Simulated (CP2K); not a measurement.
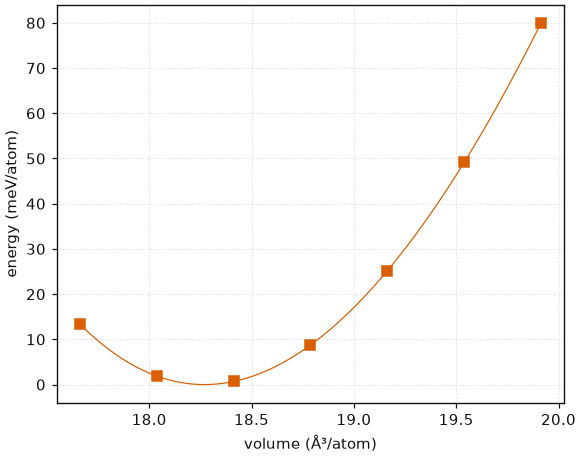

The picture above shows the energy against volume for Ta, space group Fm-3m (No. 225).

Structure:
```cif
data_structure
_symmetry_space_group_name_H-M 'P 1'
_symmetry_Int_Tables_number 1
_cell_length_a 2.9840
_cell_length_b 2.9840
_cell_length_c 2.9840
_cell_angle_alpha 60.000
_cell_angle_beta 60.000
_cell_angle_gamma 60.000
_cell_volume 18.79
loop_
_atom_site_label
_atom_site_type_symbol
_atom_site_fract_x
_atom_site_fract_y
_atom_site_fract_z
_atom_site_occupancy
Ta1 Ta 0.00000 0.00000 0.00000 1
```

Method: DFT in Gaussian orbitals with a plane-wave density, no spin polarisation; energies at scaled volumes of the given cell, shape and fractions fixed, counted from the fit's minimum, third-order Birch-Murnaghan fit (CP2K 2026.2). Level: r2SCAN.

- k mesh: 11×11×11
- occupations: Fermi–Dirac
- smearing width: 0.05 eV
- potentials: GTH SCAN with UZH TZVP basis
- density cutoff: 9184 eV
- program settings: ngrids 5, basis sets Ta TZVP-MOLOPT-SCAN-GTH-q13, cutoff ry 675 Ry, rel cutoff ry 60 Ry

From this curve and the settings, what does the calculation give for the pressure at the same points?

The pressure falls from 6.94 GPa at volume 17.66 Å³/atom to −14.58 GPa at 19.92 Å³/atom, and changes sign near 18.27 Å³/atom.

```csv
volume (Å³/atom),pressure (GPa)
17.66,6.94
18.04,2.50
18.41,-1.54
18.79,-5.26
19.16,-8.65
19.54,-11.75
19.92,-14.58
```

Cost: the r2SCAN equation of state behind this took 17 min (wall time) on one thread of AMD EPYC 7R43 (Zen 3). The host was shared with other jobs, which can slow a run.
